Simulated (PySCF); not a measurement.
# Run report: C2H6Zn (charge +1), single-point calculation

- system: C2H6Zn, charge +1, multiplicity 2
- method: PBE0/cc-pVDZ, UKS (PySCF 2.14.0)

The geometry is that of the parent species in another charge or spin state. The geometry comes from this level: PBE0-D4/def2-TZVP.

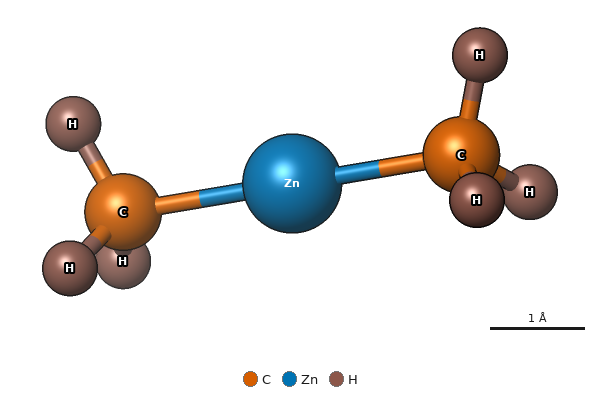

*The structure (ball-and-stick view, seen at a tilt). Sticks mark near contacts.*

Results in brief

| quantity | value |
| --- | --- |
| outcome | converged |
| total energy | −1858.558507 hartree |
| basis functions | 101 |
| ⟨S²⟩ | 0.767 |
| hardware | 1 thread of Arm Neoverse V2, 112 GiB of memory available, shared host |
| wall time | 48 s |
| peak memory | 0.55 GiB |

Remarks

Further notes kept with the run: dipole of an ion depends on the origin; the logged alpha LUMO, the gap or both are in doubt.

The input (run.py)
```python
from pyscf import gto, dft

mol = gto.Mole()
mol.atom = [
    ('C', (-0.934300, 1.300600, -1.087000)),
    ('Zn', (0.010100, -0.005000, -0.002000)),
    ('C', (0.954000, -1.310800, 1.083200)),
    ('H', (-1.806900, 0.853700, -1.571000)),
    ('H', (-0.287700, 1.703200, -1.871400)),
    ('H', (-1.283400, 2.139700, -0.479300)),
    ('H', (0.467300, -2.288700, 1.035600)),
    ('H', (1.985500, -1.434900, 0.742600)),
    ('H', (0.983900, -1.004000, 2.132200)),
]
mol.verbose = 4
mol.basis = 'cc-pvdz'
mol.charge = 1
mol.max_memory = 1860
mol.spin = 1
mol.build()

mf = dft.UKS(mol, xc='pbe0')
mf.grids.level = 5
mf.conv_tol = 1e-10
mf.kernel()
if not mf.converged:
    mf = mf.newton().run(mf.mo_coeff, mf.mo_occ)

e_tot = mf.e_tot
print(f'total energy: {e_tot:.8f} hartree')
```

Run as:
```bash
OMP_NUM_THREADS=1 python run.py
```

What the program printed
```
PySCF version 2.14.0

[INPUT] num. atoms = 9
[INPUT] num. electrons = 47
[INPUT] charge = 1
[INPUT] spin (= nelec alpha-beta = 2S) = 1
[INPUT] symmetry False subgroup None
[INPUT] Mole.unit = angstrom
[INPUT] Symbol           X                Y                Z      unit          X                Y                Z       unit  Magmom
[INPUT]  1 C     -0.934300000000   1.300600000000  -1.087000000000 AA   -1.765571118181   2.457777797609  -2.054132297402 Bohr   0.0
[INPUT]  2 Zn     0.010100000000  -0.005000000000  -0.002000000000 AA    0.019086233858  -0.009448630623  -0.003779452249 Bohr   0.0
[INPUT]  3 C      0.954000000000  -1.310800000000   1.083200000000 AA    1.802798722835  -2.477053004080   2.046951338129 Bohr   0.0
[INPUT]  4 H     -1.806900000000   0.853700000000  -1.571000000000 AA   -3.414546134477   1.613259192541  -2.968759741692 Bohr   0.0
[INPUT]  5 H     -0.287700000000   1.703200000000  -1.871400000000 AA   -0.543674206037   3.218581535359  -3.536433469511 Bohr   0.0
[INPUT]  6 H     -1.283400000000   2.139700000000  -0.479300000000 AA   -2.425274508267   4.043446988732  -0.905745731504 Bohr   0.0
[INPUT]  7 H      0.467300000000  -2.288700000000   1.035600000000 AA    0.883069018009  -4.325016181292   1.957000374600 Bohr   0.0
[INPUT]  8 H      1.985500000000  -1.434900000000   0.742600000000 AA    3.752051220324  -2.711568016138   1.403310620102 Bohr   0.0
[INPUT]  9 H      0.983900000000  -1.004000000000   2.132200000000 AA    1.859301533960  -1.897285029063   4.029274042798 Bohr   0.0

nuclear repulsion = 164.854528681259
number of shells = 35
number of NR pGTOs = 216
number of NR cGTOs = 101
basis = cc-pvdz
ecp = {}

******** <class 'pyscf.dft.uks.UKS'> ********
method = UKS
initial guess = minao
damping factor = 0
level_shift factor = 0
DIIS = <class 'pyscf.scf.diis.CDIIS'>
diis_start_cycle = 1
diis_space = 8
diis_damp = 0
SCF conv_tol = 1e-10
SCF conv_tol_grad = None
SCF max_cycles = 50
direct_scf = True
direct_scf_tol = 1e-13
number electrons alpha = 24  beta = 23
XC library pyscf.dft.libxc version 7.0.0
    S. Lehtola, C. Steigemann, M. J.T. Oliveira, and M. A.L. Marques.,  SoftwareX 7, 1–5 (2018)
XC functionals = pbe0
radial grids:
    Treutler-Ahlrichs [JCP 102, 346 (1995); DOI:10.1063/1.469408] (M4) radial grids

becke partition: Becke, JCP 88, 2547 (1988); DOI:10.1063/1.454033
pruning grids: <function nwchem_prune>
grids dens level: 5
symmetrized grids: False
atomic radii adjust function: <function treutler_atomic_radii_adjust>
small_rho_cutoff = 0
Set gradient conv threshold to 1e-05
tot grids = 271936
init E= -1858.45095227888
  alpha nocc = 24  HOMO = -0.30783745812832  LUMO = -0.0347370441314414
  beta  nocc = 23  HOMO = -0.342420197544261  LUMO = -0.307837458128321

WARN: HOMO -0.30783745812832 >= LUMO -0.307837458128321

cycle= 1 E= -1858.48871879358  delta_E= -0.0378  |g|= 0.538  |ddm|= 1.85
  alpha nocc = 24  HOMO = -0.548490478907231  LUMO = -0.227428593306136
  beta  nocc = 23  HOMO = -0.572244771260989  LUMO = -0.43646289292526
  HOMO = -0.548490478907  LUMO = -0.436462892925  gap/eV = 3.04843
cycle= 2 E= -1858.38989308593  delta_E= 0.0988  |g|= 1.02  |ddm|= 0.965
  alpha nocc = 24  HOMO = -0.545341938968856  LUMO = -0.201390935025629
  beta  nocc = 23  HOMO = -0.546020581675267  LUMO = -0.427791167172562
  HOMO = -0.545341938969  LUMO = -0.427791167173  gap/eV = 3.19872
cycle= 3 E= -1858.55676225519  delta_E= -0.167  |g|= 0.0626  |ddm|= 0.597
  alpha nocc = 24  HOMO = -0.544918676507701  LUMO = -0.190689825157924
  beta  nocc = 23  HOMO = -0.535507220551194  LUMO = -0.421114125565949
  HOMO = -0.535507220551  LUMO = -0.421114125566  gap/eV = 3.11279
cycle= 4 E= -1858.5583658549  delta_E= -0.0016  |g|= 0.0132  |ddm|= 0.0694
  alpha nocc = 24  HOMO = -0.542976306055982  LUMO = -0.191033539923791
  beta  nocc = 23  HOMO = -0.533668285113516  LUMO = -0.416498159530105
  HOMO = -0.533668285114  LUMO = -0.41649815953  gap/eV = 3.18836
cycle= 5 E= -1858.55848416806  delta_E= -0.000118  |g|= 0.00608  |ddm|= 0.0187
  alpha nocc = 24  HOMO = -0.544914489630858  LUMO = -0.191917302750051
  beta  nocc = 23  HOMO = -0.534761030988637  LUMO = -0.417190180929668
  HOMO = -0.534761030989  LUMO = -0.41719018093  gap/eV = 3.19927
cycle= 6 E= -1858.55850379648  delta_E= -1.96e-05  |g|= 0.00151  |ddm|= 0.00759
  alpha nocc = 24  HOMO = -0.544942058024408  LUMO = -0.191930675323732
  beta  nocc = 23  HOMO = -0.534530443964313  LUMO = -0.416614136454744
  HOMO = -0.534530443964  LUMO = -0.416614136455  gap/eV = 3.20867
cycle= 7 E= -1858.55850660824  delta_E= -2.81e-06  |g|= 0.000578  |ddm|= 0.00348
  alpha nocc = 24  HOMO = -0.545065297854936  LUMO = -0.192021283316212
  beta  nocc = 23  HOMO = -0.534579350033834  LUMO = -0.416600500799245
  HOMO = -0.534579350034  LUMO = -0.416600500799  gap/eV = 3.21037
cycle= 8 E= -1858.55850683967  delta_E= -2.31e-07  |g|= 7e-05  |ddm|= 0.00116
  alpha nocc = 24  HOMO = -0.545047340060886  LUMO = -0.192017040245556
  beta  nocc = 23  HOMO = -0.534575535986387  LUMO = -0.416594630193364
  HOMO = -0.534575535986  LUMO = -0.416594630193  gap/eV = 3.21042
cycle= 9 E= -1858.55850684471  delta_E= -5.04e-09  |g|= 4.3e-05  |ddm|= 0.000139
  alpha nocc = 24  HOMO = -0.54504806391839  LUMO = -0.192016916386205
  beta  nocc = 23  HOMO = -0.534576179528114  LUMO = -0.416596371651805
  HOMO = -0.534576179528  LUMO = -0.416596371652  gap/eV = 3.21039
cycle= 10 E= -1858.55850684546  delta_E= -7.49e-10  |g|= 2.54e-05  |ddm|= 6.45e-05
  alpha nocc = 24  HOMO = -0.545047488266644  LUMO = -0.192015708287501
  beta  nocc = 23  HOMO = -0.534575829458145  LUMO = -0.416597435736558
  HOMO = -0.534575829458  LUMO = -0.416597435737  gap/eV = 3.21036
cycle= 11 E= -1858.55850684588  delta_E= -4.27e-10  |g|= 1.76e-06  |ddm|= 3.41e-05
  alpha nocc = 24  HOMO = -0.54504729996808  LUMO = -0.192015641234864
  beta  nocc = 23  HOMO = -0.534575686383548  LUMO = -0.416597337504511
  HOMO = -0.534575686384  LUMO = -0.416597337505  gap/eV = 3.21035
cycle= 12 E= -1858.5585068459  delta_E= -1.86e-11  |g|= 4.41e-07  |ddm|= 4.94e-06
  alpha nocc = 24  HOMO = -0.545047320769378  LUMO = -0.192015552980624
  beta  nocc = 23  HOMO = -0.534575596867426  LUMO = -0.416597328048085
  HOMO = -0.534575596867  LUMO = -0.416597328048  gap/eV = 3.21035
```

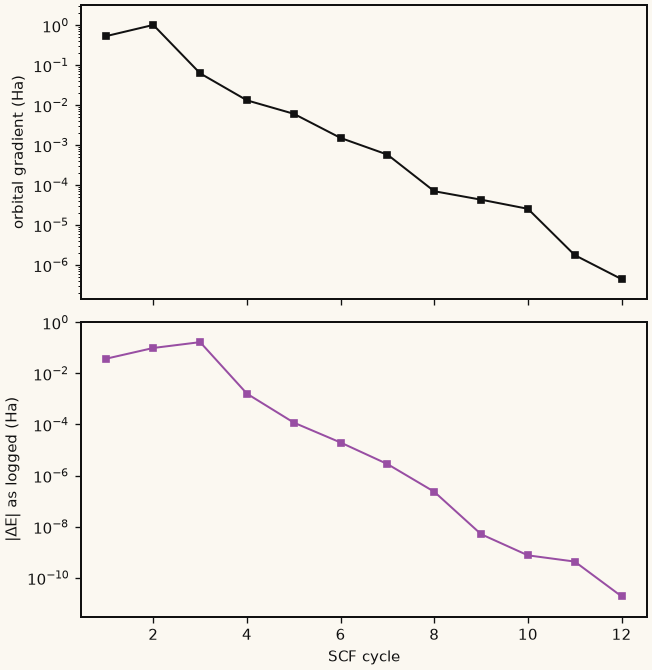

*Convergence of the self-consistent field: orbital gradient and size of the energy change against the SCF cycle.*

The residual falls almost steadily, with no more than small rises.

```
Extra cycle  E= -1858.5585068459  delta_E= 5.46e-12  |g|= 8.28e-07  |ddm|= 8.63e-07
converged SCF energy = -1858.5585068459  <S^2> = 0.76694246  2S+1 = 2.0168713
total energy: -1858.55850685 hartree
```
